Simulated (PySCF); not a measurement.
# PBE/STO-3G run of CH4S (methanethiol)

What is the vertical ionisation energy of CH4S (methanethiol) at PBE/STO-3G? 

Program for the calculation: PySCF 2.14.0.

5 further runs of the same task are left out: 5 set aside as unsound or not needed.

**What was measured.**

NIST CCCBDB quotes, for the gas: vertical ionisation energy 9.44 eV.

How close the calculation comes is told below.

**1. Starting point**

CH4S: 6 atoms, total charge 0, spin state singlet. SMILES: `CS`. The coordinates come from a PBE0-D4/def2-TZVP relaxation.

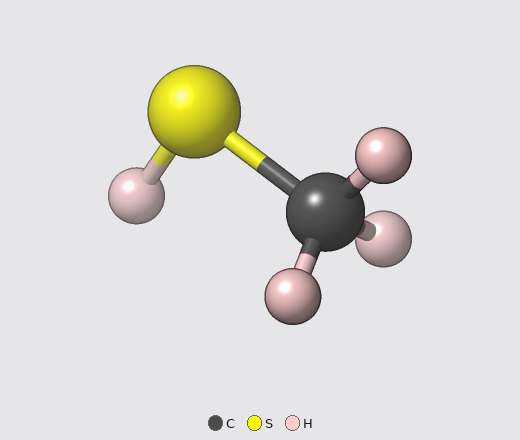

Viewed from a chosen angle; carbon dark grey, sulfur yellow, hydrogen pink.

**2. A single-point energy at PBE/STO-3G**

Input file input.py:

```python
from pyscf import gto, dft

molecule = gto.Mole()
molecule.atom = '''
C     -0.273500    -0.533867    -0.708855
S      1.067695     0.079274     2.369187
H     -2.236718     0.076269    -0.812601
H     -0.206812    -2.576358    -0.967389
H      0.829665     0.352472    -2.203742
H      0.819650     2.602247     2.323399
'''
molecule.verbose = 4
molecule.max_memory = 1860
molecule.unit = 'bohr'
molecule.charge = 0
molecule.spin = 0
molecule.basis = 'sto-3g'
molecule.build()

myscf = dft.RKS(molecule, xc='pbe')
myscf.grids.level = 5
myscf.conv_tol = 1e-10
myscf.kernel()
if not myscf.converged:
    myscf = myscf.newton().run(myscf.mo_coeff, myscf.mo_occ)

e_tot = myscf.e_tot
print('E = %.10f Eh' % e_tot)
```

Started as:

```bash
OMP_NUM_THREADS=1 python input.py
```

Output:

```text
PySCF version 2.14.0

[... 73 lines left out ...]
converged SCF energy = -433.554239497133
E = -433.5542394971 Eh
```

Wall time 2.4 s (1 thread of Arm Neoverse V2, shared host); peak memory 0.19 GiB.

**3. The doublet cation at the same level**

Input file mol.xyz:

```xyz
6

C     -0.144730    -0.282510    -0.375110
S      0.565000     0.041950     1.253720
H     -1.183620     0.040360    -0.430010
H     -0.109440    -1.363350    -0.511920
H      0.439040     0.186520    -1.166170
H      0.433740     1.377050     1.229490
```

Input file run.py:

```python
from pyscf import gto, dft

mol = gto.M(
    atom='mol.xyz',
    basis='sto-3g',
    max_memory=1860,
    verbose=4,
    spin=1,
    charge=1,
)

mf = dft.UKS(mol)
mf.xc = 'pbe'
mf.grids.level = 5
mf.conv_tol = 1e-10
mf.kernel()
if not mf.converged:
    mf = mf.newton().run(mf.mo_coeff, mf.mo_occ)

e_tot = mf.e_tot
print('E = %.10f Eh' % e_tot)
```

Started as:

```bash
OMP_NUM_THREADS=1 python run.py
```

Output:

```text
PySCF version 2.14.0

[... 99 lines left out ...]
converged SCF energy = -433.296799951332  <S^2> = 0.7514279  2S+1 = 2.0014274
E = -433.2967999513 Eh
```

Run time: 3.9 s. Hardware: 1 thread of Arm Neoverse V2, shared host; peak memory 0.2 GiB.

**4. What came out**

Level: PBE/STO-3G.

| quantity | value |
| --- | --- |
| singlet CH4S: total energy | -433.55424 Eh |
| singlet CH4S: dipole moment | 0.97 D |
| singlet CH4S: HOMO energy | -1.82 eV |
| singlet CH4S: LUMO energy | 5.71 eV |
| singlet CH4S: HOMO–LUMO gap | 7.53 eV |
| doublet cation: total energy | -433.29680 Eh |
| doublet cation: HOMO energy (highest over α and β) | -13.85 eV |
| doublet cation: LUMO energy (lowest over α and β) | -11.90 eV |
| doublet cation: ⟨S²⟩ | 0.751 |
| vertical ionisation energy (to the doublet cation) | 7.005 eV |

The vertical ionisation energy comes to 7.01 eV (162 kcal/mol). The negative HOMO energy of the first species, 1.82 eV, lies 5.18 eV below that difference. The measured vertical value is 9.44 eV (NIST CCCBDB): this level is 2.43 eV (26 %) too low. In a minimal basis such a difference can be off by several eV, whatever the method. Mulliken charges (doublet cation) run from -0.32 on C1 to +0.64 on S2.
